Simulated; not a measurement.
**BH4 (doublet): from Hartree-Fock to the top rungs at distance B1–H4 along a hydrogen transfer = 1.276 Å, cc-pVDZ**

How much of the correlation energy of BH4 (doublet) does each wave-function method recover here?

The runs use an electronic-structure code, Gaussian basis; cc-pVDZ, core rule «outside noble gas», up to 1 orbitals frozen.

The runs, in order: UHF; CCSD(T) on ROHF; CCSD(T) on UHF; BCCD(T) on ROHF; CISD; CCSDT(Q) on ROHF; CCSDT(Q) on UHF; CCSDTQ on ROHF; CCSDTQ on UHF; CASSCF and MRCISD+Q, 3 electrons in 3 orbitals; CASSCF and NEVPT2, 3 electrons in 3 orbitals; CASSCF and MRCISD+Q, 7 electrons in 8 orbitals; CASSCF and NEVPT2, 7 electrons in 8 orbitals; Full CI.

2 further runs of the same task are left out: 2 for a known fault of the program.

**1. The geometry**

The geometry derives from fragments relaxed apart (PBE0/def2-TZVP) and kept rigid, so it is no stationary point. A hydrogen atom is moved between rigid fragments.

5 atoms, charge 0, spin multiplicity 2.

Atoms are counted from 1 here; the program's logs count them from 0.

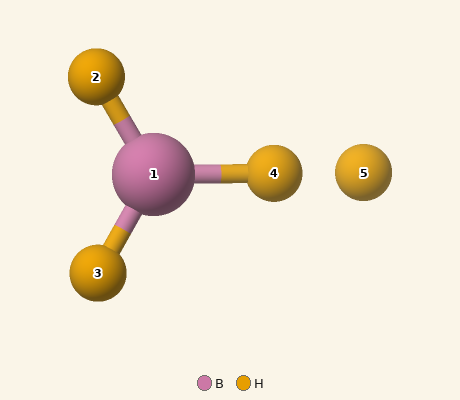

The geometry (boron pink, hydrogen amber); atoms are numbered from 1 in the order of the file.

Geometry (Å):

```csv
atom,x (Å),y (Å),z (Å)
B1,-0.1568,0.0000,0.0000
H2,-0.7535,1.0336,0.0000
H3,-0.7535,-1.0336,0.0000
H4,1.1192,0.0000,0.0000
H5,2.0692,0.0000,0.0000
```

In the tables R marks a restricted open-shell determinant and U an unrestricted one; 'valence' is the active space of 7 electrons in 8 orbitals; 'pair' is the active space of 3 electrons in 3 orbitals; energies count from the table's Hartree-Fock row.

**2. UHF**

in.yaml

```yaml
crystal:
  periodic: [false, false, false]
  atoms:
    - {symbol: B, position_ang: [-0.156768, 0.000000, 0.000000]}
    - {symbol: H, position_ang: [-0.753501, 1.033571, 0.000000]}
    - {symbol: H, position_ang: [-0.753501, -1.033571, 0.000000]}
    - {symbol: H, position_ang: [1.119232, 0.000000, 0.000000]}
    - {symbol: H, position_ang: [2.069232, 0.000000, 0.000000]}
basis:
  gaussian: {orbitals: cc-pVDZ}
magnetization: {spin_polarized: true, initial_magnetization: 1}
hamiltonian: {xc: hf}
output: {orbitals: {seedname: orbitals}}
```

The run is started by

```console
dft run in.yaml --threads 1 --pin off --events-out ev --progress --plain --max-ram 2816MiB --backend cpu
```

Log:

```text
Functional definition: HF
  name "HF"
  cite "Fock, Z. Phys. 61, 126 (1930) doi:10.1007/BF01340294"
  parent pbe
  exchange = exact_x
  correlation = 0
303 factors; integrals over basis functions are off by at most 1.2e-3 eV
mean field evaluation 1: about -729.7671 eV, gradient 8.4e0 eV
mean field evaluation 2: about -729.7670 eV, gradient 8.4e0 eV
mean field evaluation 4: about -730.6442 eV, gradient 9.8e-1 eV
mean field evaluation 8: about -730.6655 eV, gradient 2.2e-3 eV
mean field -730.66553766 eV, -26.8514632461 hartree, gradient 2.5e-5 eV, S^2 0.766239; 0 other end points of the search recorded, 0 dependent functions left out
reference -730.66553766 eV, -26.8514632461 hartree; 5, 4 occupied and 29, 30 virtual orbitals, 303 factors
Total energy: -730.66553766 eV, -26.8514632461 hartree
```

It took 0.13 s on 1 thread of AMD EPYC 7R13, shared host.

From the report: ⟨S²⟩ of the determinant 0.766 (pure doublet: 0.75).

**3. CCSD(T) on ROHF**

Edit in.yaml of step 2 so:

```diff
@@ -10,4 +10,4 @@
   gaussian: {orbitals: cc-pVDZ}
-magnetization: {spin_polarized: true, initial_magnetization: 1}
-hamiltonian: {xc: hf}
-output: {orbitals: {seedname: orbitals}}
+magnetization: {spin_polarized: false, initial_magnetization: 1}
+correlation: {method: ccsd_t, electrons: outside_noble_gas}
+output: {forces: true}
```

Launched as before.

Log:

```text
Functional definition: HF
  name "HF"
  cite "Fock, Z. Phys. 61, 126 (1930) doi:10.1007/BF01340294"
  parent pbe
  exchange = exact_x
  correlation = 0
303 factors; integrals over basis functions are off by at most 1.2e-3 eV
mean field evaluation 1: about -729.7484 eV, gradient 9.8e0 eV
mean field evaluation 2: about -729.7483 eV, gradient 9.8e0 eV
mean field evaluation 4: about -730.4833 eV, gradient 8.9e-1 eV
mean field evaluation 8: about -730.5053 eV, gradient 1.2e-3 eV
mean field evaluation 16: about -730.5050 eV, gradient 1.5e-1 eV
mean field evaluation 32: about -728.8363 eV, gradient 5.3e-2 eV
mean field evaluation 64: about -730.5053 eV, gradient 8.5e-4 eV
mean field -730.50532717 eV, -26.8455756192 hartree, gradient 1.0e-6 eV, S^2 0.750000; 3 other end points of the search recorded, 0 dependent functions left out
determinant -730.50532717 eV, -26.8455756192 hartree, with singles and doubles -734.16129670 eV, -26.9799300215 hartree
determinant -728.83600486 eV, -26.7842291557 hartree, with singles and doubles -732.86403491 eV, -26.9322565298 hartree
1 core orbitals not correlated: weight in the atoms' cores, before any rotation towards them, 1.000 or more for the frozen orbitals, at most 0.000 for the correlated occupied ones
reference -730.50532717 eV, -26.8455756192 hartree; 4, 3 occupied and 29, 30 virtual orbitals, 303 factors
second order -2.82905850 eV of doubles, -0.08785930 eV of singles
cycle   1  -3.65601283 eV  change   -4.3e-5 eV  update   1.2e-4
cycle   2  -3.65602993 eV  change   -1.7e-5 eV  update   5.6e-5
cycle   3  -3.65602360 eV  change    6.3e-6 eV  update   1.5e-5
cycle   4  -3.65601659 eV  change    7.0e-6 eV  update   6.5e-6
cycle   5  -3.65602127 eV  change   -4.7e-6 eV  update   1.9e-6
cycle   6  -3.65602339 eV  change   -2.1e-6 eV  update   5.0e-7
perturbative correction -0.05678912 eV, -0.0020869615 hartree
the calculation of the forces begins
Total energy: -734.21813967 eV, -26.9820189620 hartree
Atom 0 at    -0.156768     0.000000     0.000000 Å, force    -1.232451    -0.000000    -0.000000 eV/Å
Atom 1 at    -0.753501     1.033571     0.000000 Å, force    -0.083858     0.401377     0.000000 eV/Å
Atom 2 at    -0.753501    -1.033571     0.000000 Å, force    -0.083858    -0.401377     0.000000 eV/Å
Atom 3 at     1.119232     0.000000     0.000000 Å, force    -0.480716    -0.000000     0.000000 eV/Å
Atom 4 at     2.069232     0.000000     0.000000 Å, force     1.880882     0.000000    -0.000000 eV/Å
Dipole moment:    -0.174791     0.000000    -0.000000 e Å
```

Run time: 1.4 s. Hardware: 1 thread of AMD EPYC 7R13, shared host.

From the report: correlation -3.7128 eV; T1 0.020; largest double amplitude 0.04.

**4. CCSD(T) on UHF**

Edit in.yaml of step 3 so:

```diff
@@ -10,3 +10,3 @@
   gaussian: {orbitals: cc-pVDZ}
-magnetization: {spin_polarized: false, initial_magnetization: 1}
+magnetization: {spin_polarized: true, initial_magnetization: 1}
 correlation: {method: ccsd_t, electrons: outside_noble_gas}
```

Launched as before.

Log:

```text
Functional definition: HF
  name "HF"
  cite "Fock, Z. Phys. 61, 126 (1930) doi:10.1007/BF01340294"
  parent pbe
  exchange = exact_x
  correlation = 0
303 factors; integrals over basis functions are off by at most 1.2e-3 eV
mean field evaluation 1: about -729.7671 eV, gradient 8.4e0 eV
mean field evaluation 2: about -729.7670 eV, gradient 8.4e0 eV
mean field evaluation 4: about -730.6442 eV, gradient 9.8e-1 eV
mean field evaluation 8: about -730.6655 eV, gradient 2.2e-3 eV
mean field evaluation 16: about -730.6655 eV, gradient 1.3e-6 eV
mean field evaluation 32: about -728.9396 eV, gradient 4.4e-1 eV
mean field -730.66553766 eV, -26.8514632461 hartree, gradient 1.3e-6 eV, S^2 0.766239; 1 other end points of the search recorded, 0 dependent functions left out
determinant -730.66553766 eV, -26.8514632461 hartree, with singles and doubles -734.16404218 eV, -26.9800309159 hartree
determinant -728.94622255 eV, -26.7882795811 hartree, with singles and doubles -732.86590170 eV, -26.9323251333 hartree
1 core orbitals not correlated: weight in the atoms' cores, before any rotation towards them, 1.000 or more for the frozen orbitals, at most 0.000 for the correlated occupied ones
reference -730.66553766 eV, -26.8514632461 hartree; 4, 3 occupied and 29, 30 virtual orbitals, 303 factors
second order -2.74794499 eV of doubles, -0.00000000 eV of singles
cycle   1  -3.49856347 eV  change   -5.9e-5 eV  update   1.8e-4
cycle   2  -3.49860752 eV  change   -4.4e-5 eV  update   1.1e-4
cycle   3  -3.49860069 eV  change    6.8e-6 eV  update   2.8e-5
cycle   4  -3.49859223 eV  change    8.5e-6 eV  update   1.1e-5
cycle   5  -3.49860003 eV  change   -7.8e-6 eV  update   2.8e-6
cycle   6  -3.49860398 eV  change   -3.9e-6 eV  update   7.5e-7
perturbative correction -0.05395373 eV, -0.0019827632 hartree
the calculation of the forces begins
Total energy: -734.21809538 eV, -26.9820173342 hartree
Atom 0 at    -0.156768     0.000000     0.000000 Å, force    -1.232011    -0.000000     0.000000 eV/Å
Atom 1 at    -0.753501     1.033571     0.000000 Å, force    -0.083613     0.401000    -0.000000 eV/Å
Atom 2 at    -0.753501    -1.033571     0.000000 Å, force    -0.083613    -0.401000     0.000000 eV/Å
Atom 3 at     1.119232     0.000000     0.000000 Å, force    -0.482764     0.000000    -0.000000 eV/Å
Atom 4 at     2.069232     0.000000     0.000000 Å, force     1.882001    -0.000000     0.000000 eV/Å
Dipole moment:    -0.174842     0.000000    -0.000000 e Å
```

Run time: 1.2 s. Hardware: 1 thread of AMD EPYC 7R13, shared host.

From the report: ⟨S²⟩ of the determinant 0.766 (pure doublet: 0.75); correlation -3.5526 eV; T1 0.011; largest double amplitude 0.04.

**5. BCCD(T) on ROHF**

Edit in.yaml of step 4 so:

```diff
@@ -10,4 +10,3 @@
   gaussian: {orbitals: cc-pVDZ}
-magnetization: {spin_polarized: true, initial_magnetization: 1}
-correlation: {method: ccsd_t, electrons: outside_noble_gas}
-output: {forces: true}
+magnetization: {spin_polarized: false, initial_magnetization: 1}
+correlation: {method: bccd_t, electrons: outside_noble_gas}
```

Launched as before.

Log:

```text
Functional definition: HF
  name "HF"
  cite "Fock, Z. Phys. 61, 126 (1930) doi:10.1007/BF01340294"
  parent pbe
  exchange = exact_x
  correlation = 0
303 factors; integrals over basis functions are off by at most 1.2e-3 eV
mean field evaluation 1: about -729.7484 eV, gradient 9.8e0 eV
mean field evaluation 2: about -729.7483 eV, gradient 9.8e0 eV
mean field evaluation 4: about -730.4833 eV, gradient 8.9e-1 eV
mean field evaluation 8: about -730.5053 eV, gradient 1.2e-3 eV
mean field evaluation 16: about -730.5050 eV, gradient 1.5e-1 eV
mean field evaluation 32: about -728.8363 eV, gradient 5.3e-2 eV
mean field evaluation 64: about -730.5053 eV, gradient 8.5e-4 eV
mean field -730.50532717 eV, -26.8455756192 hartree, gradient 1.0e-6 eV, S^2 0.750000; 3 other end points of the search recorded, 0 dependent functions left out
determinant -730.50532717 eV, -26.8455756192 hartree, with singles and doubles -734.16129670 eV, -26.9799300215 hartree
determinant -728.83600486 eV, -26.7842291557 hartree, with singles and doubles -732.86403491 eV, -26.9322565298 hartree
1 core orbitals not correlated: weight in the atoms' cores, before any rotation towards them, 1.000 or more for the frozen orbitals, at most 0.000 for the correlated occupied ones
reference -730.50532717 eV, -26.8455756192 hartree; 4, 3 occupied and 29, 30 virtual orbitals, 303 factors
second order -2.82905850 eV of doubles, -0.08785930 eV of singles
cycle   1  -3.65906569 eV  change   -3.1e-3 eV  update   2.9e-3
cycle   2  -3.65720992 eV  change    1.9e-3 eV  update   1.4e-3
cycle   3  -3.65706992 eV  change    1.4e-4 eV  update   4.5e-4
cycle   4  -3.65716994 eV  change   -1.0e-4 eV  update   1.4e-4
cycle   5  -3.65719720 eV  change   -2.7e-5 eV  update   4.3e-5
cycle   6  -3.65721203 eV  change   -1.5e-5 eV  update   1.4e-5
cycle   7  -3.65721809 eV  change   -6.1e-6 eV  update   4.0e-6
perturbative correction -0.05560433 eV, -0.0020434214 hartree
Total energy: -734.21814959 eV, -26.9820193264 hartree
```

It took 1.2 s on 1 thread of AMD EPYC 7R13, shared host.

From the report: correlation -3.7128 eV; largest double amplitude 0.04.

**6. CISD**

Edit in.yaml of step 5 so:

```diff
@@ -11,2 +11,2 @@
 magnetization: {spin_polarized: false, initial_magnetization: 1}
-correlation: {method: bccd_t, electrons: outside_noble_gas}
+correlation: {active_space: {ras: {orbitals: [3, 1, 29], electrons: 7, max_holes: 2, max_particles: 2}, fixed_orbitals: true}}
```

Same command.

Log:

```text
Functional definition: HF
  name "HF"
  cite "Fock, Z. Phys. 61, 126 (1930) doi:10.1007/BF01340294"
  parent pbe
  exchange = exact_x
  correlation = 0
303 factors; integrals over basis functions are off by at most 1.2e-3 eV
mean field evaluation 1: about -729.7484 eV, gradient 9.8e0 eV
mean field evaluation 2: about -729.7483 eV, gradient 9.8e0 eV
mean field evaluation 4: about -730.4833 eV, gradient 8.9e-1 eV
mean field evaluation 8: about -730.5053 eV, gradient 1.2e-3 eV
mean field evaluation 16: about -728.8360 eV, gradient 4.7e-5 eV
mean field -730.50532717 eV, -26.8455756192 hartree, gradient 1.0e-6 eV, S^2 0.750000; 3 other end points of the search recorded, 0 dependent functions left out
reference -730.50532717 eV, -26.8455756192 hartree; 5, 4 occupied and 29, 30 virtual orbitals, 303 factors
state -734.02870695 eV, -26.9750574380 hartree
Total energy: -734.02870695 eV, -26.9750574380 hartree
```

Wall time 0.55 s (1 thread of AMD EPYC 7R13, shared host).

From the report: 6,194 determinants.

**7. CCSDT(Q) on ROHF**

Edit in.yaml of step 6 so:

```diff
@@ -11,2 +11,2 @@
 magnetization: {spin_polarized: false, initial_magnetization: 1}
-correlation: {active_space: {ras: {orbitals: [3, 1, 29], electrons: 7, max_holes: 2, max_particles: 2}, fixed_orbitals: true}}
+correlation: {method: ccsdt_q, electrons: outside_noble_gas}
```

The command is unchanged.

Log:

```text
Functional definition: HF
  name "HF"
  cite "Fock, Z. Phys. 61, 126 (1930) doi:10.1007/BF01340294"
  parent pbe
  exchange = exact_x
  correlation = 0
601 factors; integrals over basis functions are off by at most 2.0e-7 eV
mean field evaluation 1: about -729.7484 eV, gradient 9.8e0 eV
mean field evaluation 2: about -729.7483 eV, gradient 9.8e0 eV
mean field evaluation 4: about -730.4833 eV, gradient 8.9e-1 eV
mean field evaluation 8: about -730.5053 eV, gradient 1.2e-3 eV
mean field evaluation 16: about -730.5050 eV, gradient 1.5e-1 eV
mean field evaluation 32: about -728.8363 eV, gradient 5.3e-2 eV
mean field evaluation 64: about -730.5053 eV, gradient 8.5e-4 eV
mean field -730.50532971 eV, -26.8455757126 hartree, gradient 1.0e-6 eV, S^2 0.750000; 3 other end points of the search recorded, 0 dependent functions left out
determinant -730.50532971 eV, -26.8455757126 hartree, with singles and doubles -734.16128367 eV, -26.9799295424 hartree
determinant -728.83600858 eV, -26.7842292926 hartree, with singles and doubles -732.86402489 eV, -26.9322561615 hartree
1 core orbitals not correlated: weight in the atoms' cores, before any rotation towards them, 1.000 or more for the frozen orbitals, at most 0.000 for the correlated occupied ones
reference -730.50532971 eV, -26.8455757126 hartree; 4, 3 occupied and 29, 30 virtual orbitals, 601 factors
second order -2.82907330 eV of doubles, -0.08785917 eV of singles
cycle   1  -3.46350357 eV  change   -5.4e-1 eV  update   5.2e-2
cycle   2  -3.71395850 eV  change   -2.5e-1 eV  update   2.1e-2
cycle   3  -3.72344238 eV  change   -9.5e-3 eV  update   6.7e-3
cycle   4  -3.72709209 eV  change   -3.6e-3 eV  update   3.1e-3
cycle   5  -3.72632852 eV  change    7.6e-4 eV  update   1.1e-3
cycle   6  -3.72608181 eV  change    2.5e-4 eV  update   3.4e-4
cycle   7  -3.72630952 eV  change   -2.3e-4 eV  update   1.3e-4
cycle   8  -3.72633186 eV  change   -2.2e-5 eV  update   5.3e-5
cycle   9  -3.72630547 eV  change    2.6e-5 eV  update   2.2e-5
cycle  10  -3.72631092 eV  change   -5.5e-6 eV  update   7.5e-6
cycle  11  -3.72631431 eV  change   -3.4e-6 eV  update   3.0e-6
cycle  12  -3.72631415 eV  change    1.6e-7 eV  update   9.8e-7
cycle  13  -3.72631377 eV  change    3.8e-7 eV  update   4.5e-7
cycle  14  -3.72631332 eV  change    4.4e-7 eV  update   1.7e-7
perturbative correction -0.00145450 eV, -0.0000534519 hartree
Total energy: -734.23309754 eV, -26.9825686534 hartree
```

Run time: 4.7 s. Hardware: 1 thread of AMD EPYC 7R13, shared host.

From the report: correlation -3.7278 eV; T1 0.021; largest double amplitude 0.05.

**8. CCSDT(Q) on UHF**

Edit in.yaml of step 7 so:

```diff
@@ -10,3 +10,3 @@
   gaussian: {orbitals: cc-pVDZ}
-magnetization: {spin_polarized: false, initial_magnetization: 1}
+magnetization: {spin_polarized: true, initial_magnetization: 1}
 correlation: {method: ccsdt_q, electrons: outside_noble_gas}
```

The command is unchanged.

Log:

```text
Functional definition: HF
  name "HF"
  cite "Fock, Z. Phys. 61, 126 (1930) doi:10.1007/BF01340294"
  parent pbe
  exchange = exact_x
  correlation = 0
601 factors; integrals over basis functions are off by at most 2.0e-7 eV
mean field evaluation 1: about -729.7671 eV, gradient 8.4e0 eV
mean field evaluation 2: about -729.7670 eV, gradient 8.4e0 eV
mean field evaluation 4: about -730.6442 eV, gradient 9.8e-1 eV
mean field evaluation 8: about -730.6655 eV, gradient 2.2e-3 eV
mean field evaluation 16: about -730.6655 eV, gradient 1.3e-6 eV
mean field evaluation 32: about -728.9396 eV, gradient 4.4e-1 eV
mean field -730.66553996 eV, -26.8514633306 hartree, gradient 1.3e-6 eV, S^2 0.766239; 1 other end points of the search recorded, 0 dependent functions left out
determinant -730.66553996 eV, -26.8514633306 hartree, with singles and doubles -734.16402908 eV, -26.9800304345 hartree
determinant -728.94622635 eV, -26.7882797208 hartree, with singles and doubles -732.86589165 eV, -26.9323247637 hartree
1 core orbitals not correlated: weight in the atoms' cores, before any rotation towards them, 1.000 or more for the frozen orbitals, at most 0.000 for the correlated occupied ones
reference -730.66553996 eV, -26.8514633306 hartree; 4, 3 occupied and 29, 30 virtual orbitals, 601 factors
second order -2.74795974 eV of doubles, -0.00000000 eV of singles
cycle   1  -3.29213119 eV  change   -5.4e-1 eV  update   5.2e-2
cycle   2  -3.55112076 eV  change   -2.6e-1 eV  update   2.1e-2
cycle   3  -3.56327234 eV  change   -1.2e-2 eV  update   6.1e-3
cycle   4  -3.56624131 eV  change   -3.0e-3 eV  update   2.6e-3
cycle   5  -3.56597505 eV  change    2.7e-4 eV  update   1.1e-3
cycle   6  -3.56602998 eV  change   -5.5e-5 eV  update   3.9e-4
cycle   7  -3.56627989 eV  change   -2.5e-4 eV  update   1.4e-4
cycle   8  -3.56628378 eV  change   -3.9e-6 eV  update   5.0e-5
cycle   9  -3.56624909 eV  change    3.5e-5 eV  update   2.1e-5
cycle  10  -3.56625191 eV  change   -2.8e-6 eV  update   8.0e-6
cycle  11  -3.56625593 eV  change   -4.0e-6 eV  update   3.6e-6
cycle  12  -3.56625563 eV  change    3.0e-7 eV  update   1.2e-6
cycle  13  -3.56625496 eV  change    6.7e-7 eV  update   4.9e-7
cycle  14  -3.56625447 eV  change    4.8e-7 eV  update   1.7e-7
perturbative correction -0.00138017 eV, -0.0000507205 hartree
Total energy: -734.23317461 eV, -26.9825714858 hartree
```

It took 4 s on 1 thread of AMD EPYC 7R13, shared host.

From the report: ⟨S²⟩ of the determinant 0.766 (pure doublet: 0.75); correlation -3.5676 eV; T1 0.011; largest double amplitude 0.05.

**9. CCSDTQ on ROHF**

Edit in.yaml of step 8 so:

```diff
@@ -10,3 +10,3 @@
   gaussian: {orbitals: cc-pVDZ}
-magnetization: {spin_polarized: true, initial_magnetization: 1}
-correlation: {method: ccsdt_q, electrons: outside_noble_gas}
+magnetization: {spin_polarized: false, initial_magnetization: 1}
+correlation: {method: ccsdtq, electrons: outside_noble_gas}
```

The run is started by

```console
dft run in.yaml --threads 2 --pin off --events-out ev --progress --plain --max-ram 16896MiB --backend cuda --devices 0, --max-vram 18GiB
```

Log:

```text
Functional definition: HF
  name "HF"
  cite "Fock, Z. Phys. 61, 126 (1930) doi:10.1007/BF01340294"
  parent pbe
  exchange = exact_x
  correlation = 0
601 factors; integrals over basis functions are off by at most 2.0e-7 eV
mean field evaluation 1: about -729.7484 eV, gradient 9.8e0 eV
mean field evaluation 2: about -729.7483 eV, gradient 9.8e0 eV
mean field evaluation 4: about -730.4834 eV, gradient 8.9e-1 eV
mean field evaluation 8: about -730.5053 eV, gradient 1.2e-3 eV
mean field evaluation 16: about -730.5050 eV, gradient 1.5e-1 eV
mean field evaluation 32: about -728.8363 eV, gradient 5.3e-2 eV
mean field evaluation 64: about -730.5053 eV, gradient 8.5e-4 eV
mean field -730.50532971 eV, -26.8455757126 hartree, gradient 1.0e-6 eV, S^2 0.750000; 3 other end points of the search recorded, 0 dependent functions left out
determinant -730.50532971 eV, -26.8455757126 hartree, with singles and doubles -734.16128326 eV, -26.9799295275 hartree
determinant -728.83600858 eV, -26.7842292926 hartree, with singles and doubles -732.86402455 eV, -26.9322561490 hartree
1 core orbitals not correlated: weight in the atoms' cores, before any rotation towards them, 1.000 or more for the frozen orbitals, at most 0.000 for the correlated occupied ones
reference -730.50532971 eV, -26.8455757126 hartree; 4, 3 occupied and 29, 30 virtual orbitals, 601 factors
second order -2.82907330 eV of doubles, -0.08785917 eV of singles
cycle   1  -3.46350469 eV  change   -5.4e-1 eV  update   5.2e-2
cycle   2  -3.71697136 eV  change   -2.5e-1 eV  update   2.1e-2
cycle   3  -3.72275156 eV  change   -5.8e-3 eV  update   6.8e-3
cycle   4  -3.72884821 eV  change   -6.1e-3 eV  update   3.3e-3
cycle   5  -3.72846695 eV  change    3.8e-4 eV  update   1.2e-3
cycle   6  -3.72784240 eV  change    6.2e-4 eV  update   3.9e-4
cycle   7  -3.72801872 eV  change   -1.8e-4 eV  update   1.8e-4
cycle   8  -3.72809916 eV  change   -8.0e-5 eV  update   7.3e-5
cycle   9  -3.72808184 eV  change    1.7e-5 eV  update   3.3e-5
cycle  10  -3.72807912 eV  change    2.7e-6 eV  update   1.1e-5
cycle  11  -3.72808023 eV  change   -1.1e-6 eV  update   4.3e-6
cycle  12  -3.72808216 eV  change   -1.9e-6 eV  update   1.8e-6
cycle  13  -3.72808256 eV  change   -4.1e-7 eV  update   7.3e-7
Total energy: -734.23341227 eV, -26.9825802198 hartree
```

Wall time 7.5 s (1 × H100 (card shared with other runs) with 2 threads of AMD EPYC 7R13, shared host); peak host memory 0.87 GiB.

From the report: correlation -3.7281 eV; T1 0.021; largest double amplitude 0.05.

(Part 1 of 2 ends here.)
